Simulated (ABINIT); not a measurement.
**Run report: As, phonon calculation (part 1 of 2)**

System: As (R-3m, 2 atoms in the cell).
Method: Kohn-Sham DFT of a periodic cell, PBEsol, PseudoDojo NC SR PBEsol v0.4.1 standard, no spin polarisation (ABINIT 10.8.3).

The structure derives from an entry of the Crystallography Open Database.

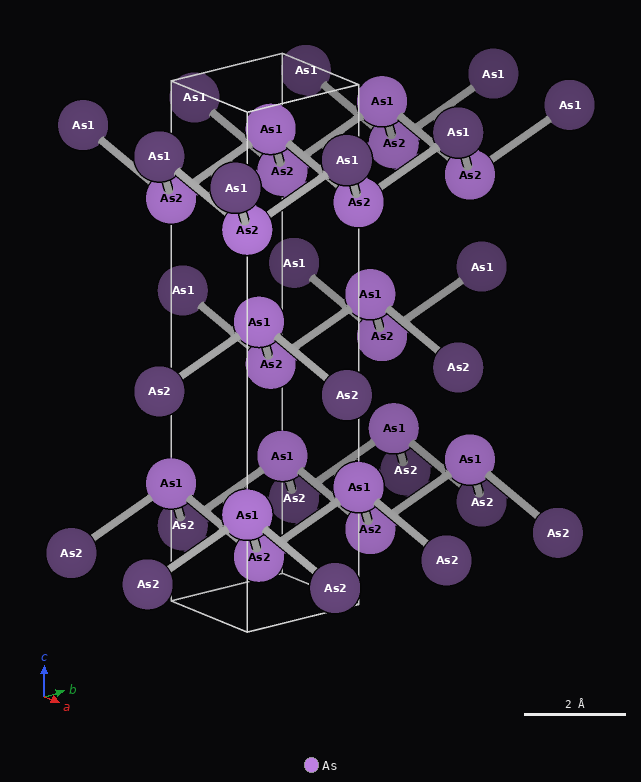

**Figure 1.** The structure (ball-and-stick view of the cell 3 times as large as that of the calculation, set on its symmetry axes, repeated 1 × 2 × 1, seen slightly off an axis; neighbours outside the cell are drawn fainter; atoms are numbered from 1 in the order of the input). An atom can appear more than once, as a periodic image. Near neighbours in the periodic cell (some may lie outside the picture): As has 3 As at 2.51 Å.

## The input
```
# Datasets
ndtset 2

# Pseudopotentials
pp_dirpath "./"
pseudos "As.upf"

# Structure
acell 4.131 4.131 4.131 Angstrom
rprim
     0.4552885255     0.2628609527     0.8506564983
    -0.4552885255     0.2628609527     0.8506564983
     0.0000000000    -0.5257219055     0.8506564983
ntypat 1
znucl 33
natom 2
typat 1 1
xred
   0.2260000000   0.2260000000   0.2260000000
   0.7740000000   0.7740000000   0.7740000000

# Plane-wave basis
ecut 38.0

# k points
ngkpt 6 6 6
nshiftk 1
shiftk 0.0 0.0 0.0

# Exchange and correlation
ixc -116133

# Bands and occupations
nband 23
occopt 3
tsmear 0.05 eV

# SCF cycle
nstep 80

# Output
prteig 0
prtebands 0
prtwf 0
prtden 0
prtpot 0

# Dataset 1: ground state
kptopt1 1
tolvrs1 1.0e-15
prtwf1 1
tolwfr1 1.0e-14
nbdbuf1 4
nline1 6

# Dataset 2: response at q = 0 to atomic displacements
rfphon2 1
rfatpol2 1 2
rfdir2 1 1 1
getwfk2 1
kptopt2 2
nqpt2 1
qpt2 0.0 0.0 0.0
tolvrs2 1.0e-9
```

## File mrgddb.in
```
merged_DDB
As
2
runo_DS1_DDB
runo_DS2_DDB
```

## File anaddb.abi
```
ddb_filepath "merged_DDB"
output_file "anaddb.abo"
outdata_prefix "ana"
asr 1
chneut 0
dipdip 0
dieflag 0
enunit 0
eivec 1
nph1l 1
qph1l 0.0 0.0 0.0 1.0
```

Launch command:
```bash
mpirun --bind-to none -np 4 abinit run.abi > log 2>&1
mrgddb < mrgddb.in > mrgddb.log 2>&1
anaddb anaddb.abi > anaddb.log 2>&1
```

## The program's output
```
.Version 10.8.3 of ABINIT
 DATASET    1 : space group R-3 m (#166); Bravais hR (rhombohedral)
================================================================================
 Values of the parameters that define the memory need for DATASET  1.
     intxc =       0    ionmov =       0      iscf =       7    lmnmax =       6
     lnmax =       6     mgfft =      45  mpssoang =       3    mqgrid =    3001
     natom =       2  nloc_mem =       1    nspden =       1   nspinor =       1
    nsppol =       1      nsym =      12    n1xccc =    2501    ntypat =       1
    occopt =       3   xclevel =       2
       mpw =        3270          nfft =       91125          nkpt =          32
================================================================================
================================================================================

 DATASET    2 : space group R-3 m (#166); Bravais hR (rhombohedral)
================================================================================
 Values of the parameters that define the memory need for DATASET  2 (RF).
     intxc =       0      iscf =       7    lmnmax =       6     lnmax =       6
     mgfft =      45  mpssoang =       3    mqgrid =    3001     natom =       2
  nloc_mem =       1    nspden =       1   nspinor =       1    nsppol =       1
      nsym =      12    n1xccc =    2501    ntypat =       1    occopt =       3
   xclevel =       2
      nfft =       91125          nkpt =         112
================================================================================
================================================================================

--------------------------------------------------------------------------------
------------- Echo of variables that govern the present computation ------------
--------------------------------------------------------------------------------
 -outvars: echo values of preprocessed input variables --------
            acell      7.8064586261E+00  7.8064586261E+00  7.8064586261E+00 Bohr
              amu      7.49215900E+01
             ecut      3.80000000E+01 Hartree
           getwfk1          0
           getwfk2          1
                       outvar_i_n : Printing only first  50 k-points.
              ixc     -116133
           jdtset        1    2
                       outvar_i_n : Printing only first  50 k-points.
           kptopt1          1
           kptopt2          2
         kptrlatt        6    0    0      0    6    0      0    0    6
          kptrlen      4.26502924E+01
            natom           2
            nband1         23
            nband2         23
           nbdbuf1          4
           nbdbuf2          2
           ndtset           2
            ngfft          45      45      45
             nkpt1         32
             nkpt2        112
            nline1          6
            nline2          4
             nqpt1          0
             nqpt2          1
            nstep          80
             nsym          12
           ntypat           1
                       prtocc : prtvol=0, do not print more k-points.
           occopt           3
        optdriver1          0
        optdriver2          1
           prtden           0
        prtebands           0
           prteig           0
            prtwf1          1
            prtwf2          0
           rfphon1          0
           rfphon2          1
            rprim      4.5528852550E-01  2.6286095270E-01  8.5065649830E-01
                      -4.5528852550E-01  2.6286095270E-01  8.5065649830E-01
                       0.0000000000E+00 -5.2572190550E-01  8.5065649830E-01
          spgroup         166
           tolvrs1     1.00000000E-15
           tolvrs2     1.00000000E-09
           tolwfr1     1.00000000E-14
           tolwfr2     0.00000000E+00
           tsmear      1.83746611E-03 Hartree
            typat      1  1
                       outvars : Printing only first  50 k-points.
           xangst     -1.7531415844E-17 -9.3360678491E-11  2.3825340323E+00
                      -1.5027569353E-17 -3.1974003639E-10  8.1596519512E+00
            xcart     -3.3129574545E-17 -1.7642611328E-10  4.5023368066E+00
                      -2.8397990416E-17 -6.0422110026E-10  1.5419507470E+01
             xred      2.2600000000E-01  2.2600000000E-01  2.2600000000E-01
                       7.7400000000E-01  7.7400000000E-01  7.7400000000E-01
            znucl       33.00000

================================================================================

 chkinp: Checking input parameters for consistency, jdtset=   1.

 chkinp: Checking input parameters for consistency, jdtset=   2.

================================================================================
== DATASET  1 ==================================================================

--- !DatasetInfo
iteration_state: {dtset: 1, }
dimensions: {natom: 2, nkpt: 32, mband: 23, nsppol: 1, nspinor: 1, nspden: 1, mpw: 3270, }
cutoff_energies: {ecut:  38.0, pawecutdg:  -1.0, }
electrons: {nelect:   3.00000000E+01, charge:   0.00000000E+00, occopt:   3.00000000E+00, tsmear:   1.83746611E-03, }
meta: {optdriver: 0, ionmov: 0, optcell: 0, iscf: 7, paral_kgb: 0, }
...

 Real(R)+Recip(G) space primitive vectors, cartesian coordinates (Bohr,Bohr^-1):
 R(1)=  3.5541910  2.0520132  6.6406148  G(1)=  0.1406790  0.0812211  0.0501962
 R(2)= -3.5541910  2.0520132  6.6406148  G(2)= -0.1406790  0.0812211  0.0501962
 R(3)=  0.0000000 -4.1040263  6.6406148  G(3)=  0.0000000 -0.1624421  0.0501962
 Unit cell volume ucvol=  2.9058985E+02 bohr^3
 Angles (23,13,12)=  5.41670000E+01  5.41670000E+01  5.41670000E+01 degrees

 getcut: wavevector=  0.0000  0.0000  0.0000  ngfft=  45  45  45
         ecut(hartree)=     38.000   => boxcut(ratio)=   2.03122

--- Pseudopotential description ------------------------------------------------
- pspini: atom type   1  psp file is ./As.upf
  33.00000  15.00000  180301                  znucl, zion, pspdat
12 -116133 2 -1 1342                          pspcod,pspxc,lmax,lloc,mmax
     nproj     2     2     2

   1.72749321E+03                                ecore*ucvol(ha*bohr**3)
--------------------------------------------------------------------------------

================================================================================

--- !BeginCycle
iteration_state: {dtset: 1, }
solver: {iscf: 7, nstep: 80, nline: 6, wfoptalg: 0, }
tolerances: {tolwfr: 1.00E-14, tolvrs: 1.00E-15, }
...

     iter   Etot(hartree)      deltaE(h)  residm     vres2
 ETOT  1  -211.81369966262    -2.118E+02 8.782E-02 1.567E+00
 ETOT  2  -211.86576255057    -5.206E-02 3.061E-07 9.018E-01
 ETOT  3  -211.86587715476    -1.146E-04 3.179E-06 1.199E-02
 ETOT  4  -211.86587918073    -2.026E-06 5.568E-08 3.175E-04
 ETOT  5  -211.86587925421    -7.348E-08 1.373E-09 2.712E-05
 ETOT  6  -211.86587925800    -3.789E-09 8.906E-11 2.105E-06
 ETOT  7  -211.86587925815    -1.446E-10 1.067E-11 5.209E-08
 ETOT  8  -211.86587925815     6.537E-13 3.526E-13 1.524E-09
 ETOT  9  -211.86587925814     1.023E-12 9.978E-15 2.338E-11
 ETOT 10  -211.86587925815    -6.139E-12 9.923E-15 3.287E-13
 ETOT 11  -211.86587925815     2.501E-12 9.901E-15 7.351E-15
 ETOT 12  -211.86587925814     4.718E-12 9.907E-15 4.714E-16

 At SCF step   12  max residual=  9.91E-15 < tolwfr=  1.00E-14 AND vres2   =  4.71E-16 < tolvrs=  1.00E-15 =>converged.

 Cartesian components of stress tensor (hartree/bohr^3)
  sigma(1 1)=  3.56472120E-05  sigma(3 2)=  8.03039680E-13
  sigma(2 2)=  3.56472156E-05  sigma(3 1)=  0.00000000E+00
  sigma(3 3)=  8.62242866E-05  sigma(2 1)=  0.00000000E+00

--- !ResultsGS
iteration_state: {dtset: 1, }
comment   : Summary of ground state results
lattice_vectors:
- [  3.5541910,   2.0520132,   6.6406148, ]
- [ -3.5541910,   2.0520132,   6.6406148, ]
- [  0.0000000,  -4.1040263,   6.6406148, ]
lattice_lengths: [   7.80646,    7.80646,    7.80646, ]
lattice_angles: [ 54.167,  54.167,  54.167, ] # degrees, (23, 13, 12)
lattice_volume:   2.9058985E+02
convergence: {deltae:  4.718E-12, res2:  4.714E-16, residm:  9.907E-15, diffor: null, }
etotal    :  -2.11865879E+02
entropy   :   0.00000000E+00
fermie    :   2.02426025E-01
cartesian_stress_tensor: # hartree/bohr^3
- [  3.56472120E-05,   0.00000000E+00,   0.00000000E+00, ]
- [  0.00000000E+00,   3.56472156E-05,   8.03039680E-13, ]
- [  0.00000000E+00,   8.03039680E-13,   8.62242866E-05, ]
pressure_GPa:  -1.5448E+00
xred      :
- [  2.2600E-01,   2.2600E-01,   2.2600E-01, As]
- [  7.7400E-01,   7.7400E-01,   7.7400E-01, As]
cartesian_forces: # hartree/bohr
- [  5.77903944E-20,   7.53326353E-20,   5.33171063E-03, ]
- [ -5.77903944E-20,  -7.53326353E-20,  -5.33171063E-03, ]
force_length_stats: {min:   5.33171063E-03, max:   5.33171063E-03, mean:   5.33171063E-03, }
...

 Integrated electronic density in atomic spheres:
 ------------------------------------------------
 Atom  Sphere_radius  Integrated_density
    1        2.00000         12.28210312
    2        2.00000         12.28210312
================================================================================

 ----iterations are completed or convergence reached----

 Mean square residual over all n,k,spin=   37.881E-16; max=  99.067E-16
 reduced coordinates (array xred) for    2 atoms
       0.226000000000      0.226000000000      0.226000000000
       0.774000000000      0.774000000000      0.774000000000
 rms dE/dt=  3.5406E-02; max dE/dt=  3.5406E-02; dE/dt below (all hartree)
    1      -0.035405836311     -0.035405836311     -0.035405836311
    2       0.035405836311      0.035405836311      0.035405836311

 cartesian coordinates (angstrom) at end:
    1     -0.00000000000000    -0.00000000009336     2.38253403225561
    2     -0.00000000000000    -0.00000000031974     8.15965195117629

 cartesian forces (hartree/bohr) at end:
    1      0.00000000000000     0.00000000000000     0.00533171063159
    2     -0.00000000000000    -0.00000000000000    -0.00533171063159
 frms,max,avg= 3.0782646E-03 5.3317106E-03   0.000E+00  0.000E+00  0.000E+00 h/b
```
